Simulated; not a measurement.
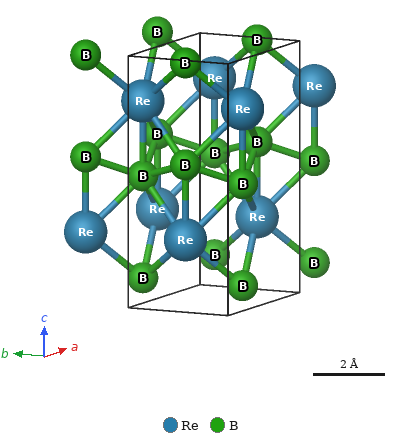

Fig. 1: The structure (ball-and-stick view of the cell of the calculation, repeated 2 × 2 × 1, seen at an oblique angle).

Single-point calculation, with input and output: ReB2

System: ReB2 (P6₃/mmc, 6 atoms in the cell).
Method: DFT PBE, spin-orbit coupling, plane waves, PAW.

The structure derives from an entry of the Crystallography Open Database. It belongs to a series of runs on one base structure; here: bulk with spin-orbit coupling.

The program's output
```
Engine: dft, aarch64-unknown-linux-gnu
Pseudopotentials: kind: paw_fr
Pseudopotential: Re, paw_fr, valence charge 15, recommended cutoff 420 eV (normal), Re.paw#standard-fr
Pseudopotential: B, paw_fr, valence charge 3, recommended cutoff 420 eV (normal), B.paw#standard-fr
Functional definition: PBE
  parameter kappa = 0.804
  parameter beta = 0.06672455060314922
  exchange = pbe_x(kappa = kappa, mu = beta*pi^2/3)
  correlation = pbe_c(beta = beta)
non-collinear run that drives no moment, with spin-orbit: no starting moment large enough to seed its density (crystal.atoms[].spin), no starting occupations that ask for one, no magnetisation constraint and no magnetic field, so the semilocal B_xc is pinned to zero
Crystal: 6 atoms, lattice volume = 54.973 Å³
Basis set: ecut = 420 eV, 1069 PW (Γ), exchange–correlation on 40×40×108 points (8 copies of the dense FFT grid, shifted against one another)
Bands: 54, of which v1, the nominal top of the filled ones, is band 42 counted from 1 (41 counted from 0)
Symmetry: 24 space group operations + 24 with time reversal
Magnetic group: BNS 194.264 (UNI 1494), of the structure as read, at distance tolerance 3.8e-5 Å
k-points: 57 of 720
Projection manifold: j_resolved (fully-relativistic pseudo-atomic orbitals)
Non-local potential: Re, projectors of the file, l = 0: 3, l = 1: 4, l = 2: 4, l = 3: 2
Non-local potential: B, projectors of the file, l = 0: 2, l = 1: 4, l = 2: 2
PAW form: soft (Blöchl's): semilocal exchange-correlation on the pseudo side does not see the compensation charge
PAW one-centre angular grid: Re, 590 points (default); XC on 64 Gauss nodes
PAW one-centre angular grid: B, 110 points (default); XC on 64 Gauss nodes
Initial density: superposition of atomic densities (chi_scale 0.1, normalization cell, long waves kept (reshape's long-wave potential 0.00 eV rms))
Initial wavefunctions: pseudopotential atomic-orbital guess
Functional: x = pbe(κ = 0.804, μ = 0.2195149727645171), c = pbe(β = 0.06672455060314922)
SCF iter   1: F=—  HF=-22418.595342 eV  |F-HF|=—  |Δ(HF+E_count)|=         —  Δρ=1.05e-1  dr2=1.01e1  dr2_m=0.00e0 (ungated)  ethr=3.10e-3  |M|=0.00e0 ∫|m|=0.00e0 μB  |m|>n=0.0e0 m-floor=0.0e0 τ_xc=0.0e0  β_m=0.30  ⟨swp⟩=5.5  Hψ=7666  notcnv=0  defer=24
preconditioner: auto → Kerker (q_TF=auto, 2.609 Å⁻¹)  [metal: Δε(μ)=0.055 eV  Ē_g=9.249 eV  σ=0.100 eV  W_gap=0.28  n_scr=12 (ndim 8)  ℏωp=25.5 eV  f_vac=0.000  D(μ)=1.63/eV (n_scr^D=4)]
spin=Noncollinear: Kerker preconditioning applied to the charge; magnetization (m_x, m_y, m_z) channels mix plain (no charge-response kernel on spin).
SCF iter   2: F=—  HF=-22416.969277 eV  |F-HF|=—  |Δ(HF+E_count)|=    1.63e0  Δρ=6.41e-2  dr2=3.54e0  dr2_m=0.00e0 (ungated)  ethr=3.10e-3  |M|=0.00e0 ∫|m|=0.00e0 μB  |m|>n=0.0e0 m-floor=0.0e0 τ_xc=0.0e0  β_m=0.51  ⟨swp⟩=2.3  Hψ=2573  notcnv=0  defer=338
SCF iter   3: F=—  HF=-22416.121375 eV  |F-HF|=—  |Δ(HF+E_count)|=   8.48e-1  Δρ=1.46e-2  dr2=1.08e-1  dr2_m=0.00e0 (ungated)  ethr=3.10e-3  |M|=0.00e0 ∫|m|=0.00e0 μB  |m|>n=0.0e0 m-floor=0.0e0 τ_xc=0.0e0  β_m=0.76  ⟨swp⟩=2.5  Hψ=2350  notcnv=0  defer=338
SCF iter   4: F=—  HF=-22416.094659 eV  |F-HF|=—  |Δ(HF+E_count)|=   2.67e-2  Δρ=4.21e-3  dr2=1.26e-2  dr2_m=0.00e0 (ungated)  ethr=2.57e-4  |M|=0.00e0 ∫|m|=0.00e0 μB  |m|>n=0.0e0 m-floor=0.0e0 τ_xc=0.0e0  β_m=0.83  ⟨swp⟩=2.3  Hψ=2671  notcnv=0  defer=338
SCF iter   5: F=—  HF=-22416.092794 eV  |F-HF|=—  |Δ(HF+E_count)|=   1.87e-3  Δρ=8.69e-4  dr2=4.81e-4  dr2_m=0.00e0 (ungated)  ethr=3.00e-5  |M|=0.00e0 ∫|m|=0.00e0 μB  |m|>n=0.0e0 m-floor=0.0e0 τ_xc=0.0e0  β_m=0.91  ⟨swp⟩=2.0  Hψ=2001  notcnv=0  defer=338
SCF iter   6: F=—  HF=-22416.092894 eV  |F-HF|=—  |Δ(HF+E_count)|=   1.00e-4  Δρ=1.78e-4  dr2=2.08e-5  dr2_m=0.00e0 (ungated)  ethr=1.14e-6  |M|=0.00e0 ∫|m|=0.00e0 μB  |m|>n=0.0e0 m-floor=0.0e0 τ_xc=0.0e0  β_m=0.96  ⟨swp⟩=2.2  Hψ=1907  notcnv=0  defer=338
SCF iter   7: F=—  HF=-22416.092899 eV  |F-HF|=—  |Δ(HF+E_count)|=   5.07e-6  Δρ=2.54e-5  dr2=5.19e-7  dr2_m=0.00e0 (ungated)  ethr=4.96e-8  |M|=0.00e0 ∫|m|=0.00e0 μB  |m|>n=0.0e0 m-floor=0.0e0 τ_xc=0.0e0  β_m=0.98  ⟨swp⟩=2.0  Hψ=2051  notcnv=0  defer=338
SCF iter   8: F=-22416.092899 eV  HF=-22416.092899 eV  |F-HF|=1.96e-9  |Δ(HF+E_count)|=   1.42e-8  Δρ=4.91e-6  dr2=1.08e-8  dr2_m=0.00e0 (ungated)  ethr=2.38e-10  |M|=0.00e0 ∫|m|=0.00e0 μB  |m|>n=0.0e0 m-floor=0.0e0 τ_xc=0.0e0  ⟨swp⟩=15.5  Hψ=11043  notcnv=0
SCF 1 converged in 8 iterations: F = -22416.092899 eV  dr2 = 1.08e-8
  greatest PAW one-centre occupation: 1.000 electrons in one spin orbital (limit 2), on the Re atom at site 1 (counted from 0), in its partial waves of l = 0
```

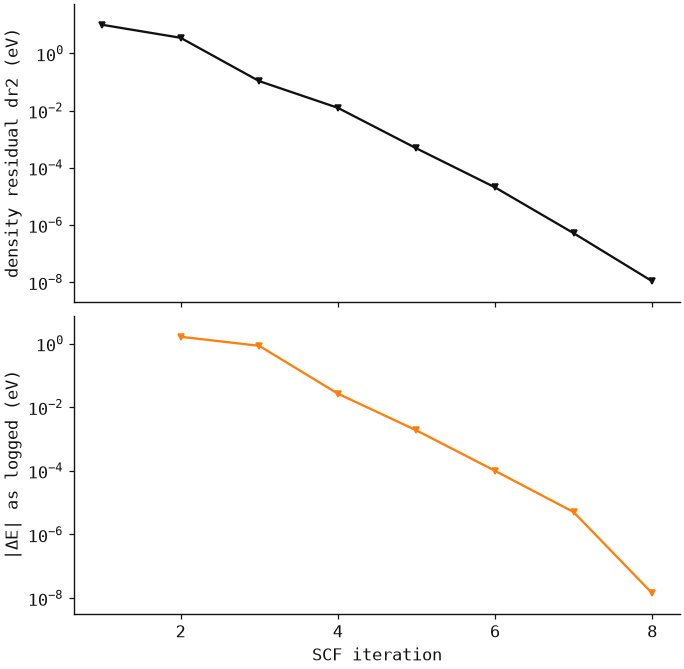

Fig. 2: Convergence of the self-consistent field: density residual dr2 and size of the energy change against the SCF iteration. The residual falls at every step.

```
SCF converged after 8 iterations
Magnetization: |M| = 0.0000 μB,  M = (+0.0000, +0.0000, +0.0000) μB
Absolute magnetization: 0.0000 μB (∫|m|)
  site 0: m = (+0.0000, +0.0000, +0.0000) μB, |m| = 0.0000 μB  (R = 0.92 Å)
  site 1: m = (+0.0000, +0.0000, +0.0000) μB, |m| = 0.0000 μB  (R = 0.92 Å)
  site 2: m = (+0.0000, +0.0000, +0.0000) μB, |m| = 0.0000 μB  (R = 0.75 Å)
  site 3: m = (+0.0000, +0.0000, +0.0000) μB, |m| = 0.0000 μB  (R = 0.75 Å)
  site 4: m = (+0.0000, +0.0000, +0.0000) μB, |m| = 0.0000 μB  (R = 0.75 Å)
  site 5: m = (+0.0000, +0.0000, +0.0000) μB, |m| = 0.0000 μB  (R = 0.75 Å)
Free energy (F): -22416.092899 eV
Harris-Foulkes:  -22416.092899 eV  (|F-HF|=1.96e-9)
Internal energy: -22416.087516 eV  (E = F + TS)
E sigma→0 (E₀):  -22416.090208 eV
Entropy (-TS):   -0.005383 eV (-0.897 meV/atom)
Fermi energy:    18.293922 eV
--- Per-component energies (eV) ---
  E_band       = -202.584365
  E_kinetic    = 1282.460521
  E_local      = -2118.953328  (includes V_loc(G=0)·N_el)
  E_nonlocal   = 127.141668
  E_hartree    = 781.942215
  E_xc         = -937.855602
  E_vxc        = -764.592677  (∫ρ·V_xc dr)
  E_paw        = -17677.005475  (= ΣΔE_a)
  E_vpaw       = -292.527658  (= ΣTr[D̂ρ^β])
  E_aug_tail   = -0.000158  (compensation charges beyond the density's cutoff)
  E_ewald      = -3873.817357
  E_smearing   = -0.005383  (= −TS)
  E_closure    = -0.000000  (closes the sum)
  Σ components = -22416.092899   (vs F -22416.092899, Δ=0.00e0)
--- Forces (eV/Å), atoms counted from 1 ---
  atom   1  Re    -0.00000000    -0.00000000     0.00000000
  atom   2  Re     0.00000000     0.00000000     0.00000000
  atom   3  B     -0.00000000     0.00000000    -0.01593802
  atom   4  B     -0.00000000    -0.00000000    -0.01593802
  atom   5  B      0.00000000     0.00000000     0.01593802
  atom   6  B      0.00000000    -0.00000000     0.01593802
  max |Σ_I F_I| component: 6.94e-18 eV/Å
--- Stress (GPa, compression-positive) ---
        0.340896       0.000000       0.000000
        0.000000       0.340896       0.000000
        0.000000       0.000000      -0.928865
  P = ⅓ Tr σ = -0.0824 GPa (-0.824 kbar)
--- Band table (eV; the first three rows and the last of 57) ---
  k-point 0: bands = ["-61.7417", "-61.7417", "-61.7415", "-61.7415", "-31.6323", "-31.6323", "-31.6289", "-31.6289", "-20.8443", "-20.8443", "-20.8182", "-20.8182", "-20.4785", "-20.4785", "-20.4761", "-20.4761", "4.1207", "4.1207", "6.3260", "6.3260", "8.3419", "8.3419", "11.3481", "11.3481", "14.6249", "14.6249", "14.7129", "14.7129", "15.2925", "15.2925", "15.5915", "15.5915", "15.8511", "15.8511", "16.0168", "16.0168", "16.2373", "16.2373", "16.2717", "16.2717", "18.2831", "18.2831", "18.6844", "18.6844", "20.5048", "20.5048", "20.6130", "20.6130", "22.0612", "22.0612", "22.9944", "22.9944", "23.3797", "23.3797"]
  k-point 1: bands = ["-61.7417", "-61.7417", "-61.7415", "-61.7415", "-31.6319", "-31.6319", "-31.6292", "-31.6292", "-20.8418", "-20.8418", "-20.8207", "-20.8207", "-20.4783", "-20.4783", "-20.4764", "-20.4764", "4.2501", "4.2501", "5.9118", "5.9118", "8.8377", "8.8377", "11.1534", "11.1534", "14.6148", "14.6148", "14.6780", "14.6780", "15.2943", "15.2943", "15.5002", "15.5002", "15.8325", "15.8325", "15.8892", "15.8892", "16.4970", "16.4970", "16.5002", "16.5002", "18.0375", "18.0375", "18.3181", "18.3181", "20.8867", "20.8867", "20.8977", "20.8977", "22.1785", "22.1785", "22.7613", "22.7613", "23.1141", "23.1141"]
  k-point 2: bands = ["-61.7416", "-61.7416", "-61.7416", "-61.7416", "-31.6312", "-31.6312", "-31.6301", "-31.6301", "-20.8354", "-20.8354", "-20.8272", "-20.8272", "-20.4777", "-20.4777", "-20.4770", "-20.4770", "4.6279", "4.6279", "5.2165", "5.2165", "9.7449", "9.7449", "10.5871", "10.5871", "14.6016", "14.6016", "14.6210", "14.6210", "15.3141", "15.3141", "15.3796", "15.3796", "15.7998", "15.7998", "15.8038", "15.8038", "16.9658", "16.9658", "17.0021", "17.0021", "17.5161", "17.5161", "17.6474", "17.6474", "21.5015", "21.5015", "21.6596", "21.6596", "22.1933", "22.1933", "22.4611", "22.4611", "22.5247", "22.5247"]
  k-point 56: bands = ["-61.6988", "-61.6988", "-61.6988", "-61.6988", "-31.7608", "-31.7608", "-31.7544", "-31.7544", "-20.9889", "-20.9889", "-20.9581", "-20.9581", "-20.9133", "-20.9133", "-20.9029", "-20.9029", "9.2532", "9.2532", "9.2847", "9.2847", "10.5244", "10.5244", "10.7569", "10.7569", "10.9771", "10.9771", "11.4191", "11.4191", "13.3635", "13.3635", "13.4920", "13.4920", "14.3249", "14.3249", "14.3592", "14.3592", "15.4793", "15.4793", "15.6642", "15.6642", "18.4117", "18.4117", "19.6623", "19.6623", "20.5562", "20.5562", "20.6123", "20.6123", "22.8872", "22.8872", "23.3063", "23.3063", "25.4526", "25.4526"]
```

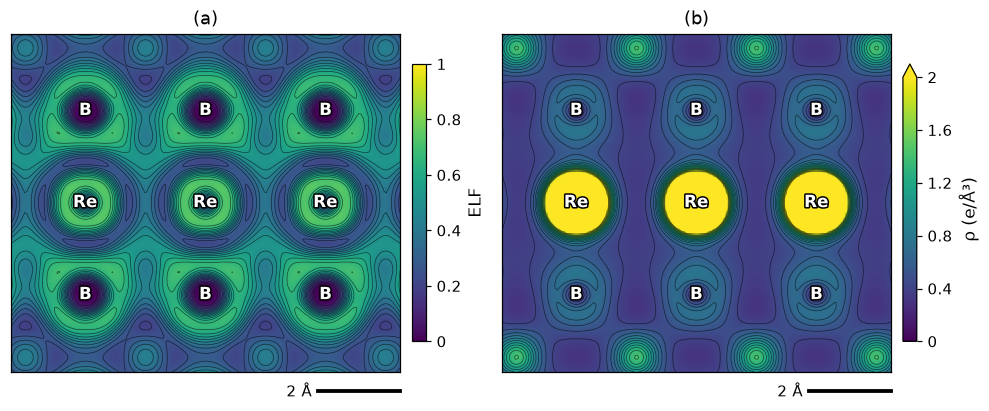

Fig. 3: (a) ELF; (b) valence charge density (pseudo) on the (010) plane of the conventional cell. The section cuts through Re and B sites. Re–B (2.23 Å): ρ is about 0.63 e/Å³ halfway; the ELF is about 0.25 at the midpoint. Away from the nuclei the density in this plane falls to 0.3 e/Å³ at its lowest. The strong features right at Re lie inside the PAW spheres (semicore, d or f shells) and say nothing about bonding. The fields are those of the smooth PAW valence density.

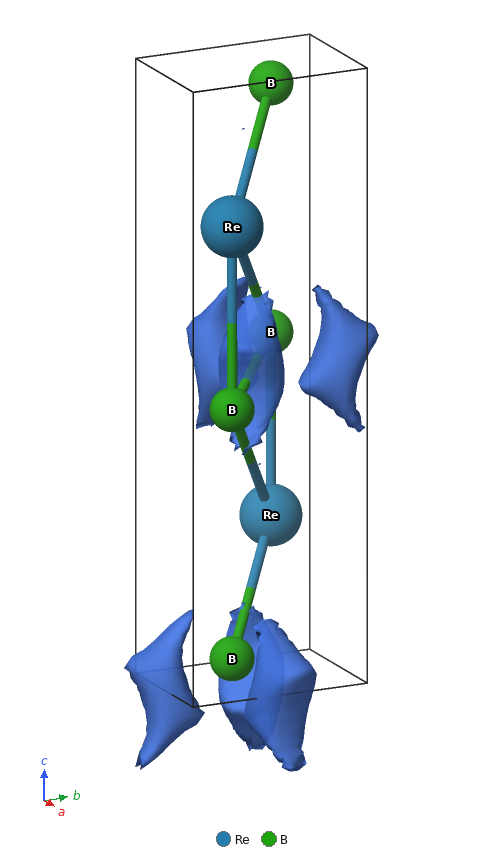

Fig. 4: Isosurface of the ELF at 0.7 (blue), seen slightly off an axis. Only the valence region is drawn (cores and ρ < 0.01 e/Å³ removed). Sticks mark near contacts. The outline is the cell set on symmetry axes. The ELF exceeds this value in six regions between bonded B–B atoms (shared pairs), counted in one cell of 6 atoms.  Values along the shortest contacts: Re–B (2.23 Å): the ELF is about 0.25 at the midpoint.

This output came from the following input.

Input
```yaml
crystal:
  lattice:
    - [2.9098657161, 0.0, 0.0]
    - [-1.454932858, 2.5200176317, 0.0]
    - [0.0, 0.0, 7.4967640944]
  atoms:
    - { symbol: Re, position: [0.3333333333, 0.6666666667, 0.25] }
    - { symbol: Re, position: [0.6666666667, 0.3333333333, 0.75] }
    - { symbol: B, position: [0.3333333333, 0.6666666667, 0.5476184132] }
    - { symbol: B, position: [0.6666666667, 0.3333333333, 0.0476184132] }
    - { symbol: B, position: [0.3333333333, 0.6666666667, 0.9523815868] }
    - { symbol: B, position: [0.6666666667, 0.3333333333, 0.4523815868] }
basis:
  ecutwfc: 420
kpoints:
  mp_grid: { grid: [12, 12, 5] }
hamiltonian:
  xc: pbe
scf:
  occupations: { method: gaussian, width: 0.1 }
output:
  forces: true
  stress: true
  eigenvalues: true
  write_density: true
  write_potential: true
  elf: true
  volumetric_format: npy
magnetization:
  noncollinear: true
  spin_orbit: true
```

Run as:
```bash
dft run input.yaml --threads 2 --pin off --max-ram 5632MiB --backend cpu --events-out ev --progress --plain --runs-dir out
```

Summary

```tsv
quantity	value
outcome	converged
space group (tolerance 0.01 Å)	P6₃/mmc (194)
electrons treated	42
free energy	−22416.0929 eV
Fermi energy	18.294 eV
gap on the k-point mesh	none (metallic)
net moment of the cell	0.00 μB
integrated absolute moment	0.00 μB
pressure	−0.08 GPa
largest force (length of the vector)	0.016 eV/Å
hardware	2 threads of Arm Neoverse V2, 24 GiB of memory available, shared host
wall time	22 s (CPU time 43 s)
peak memory	0.61 GiB
```
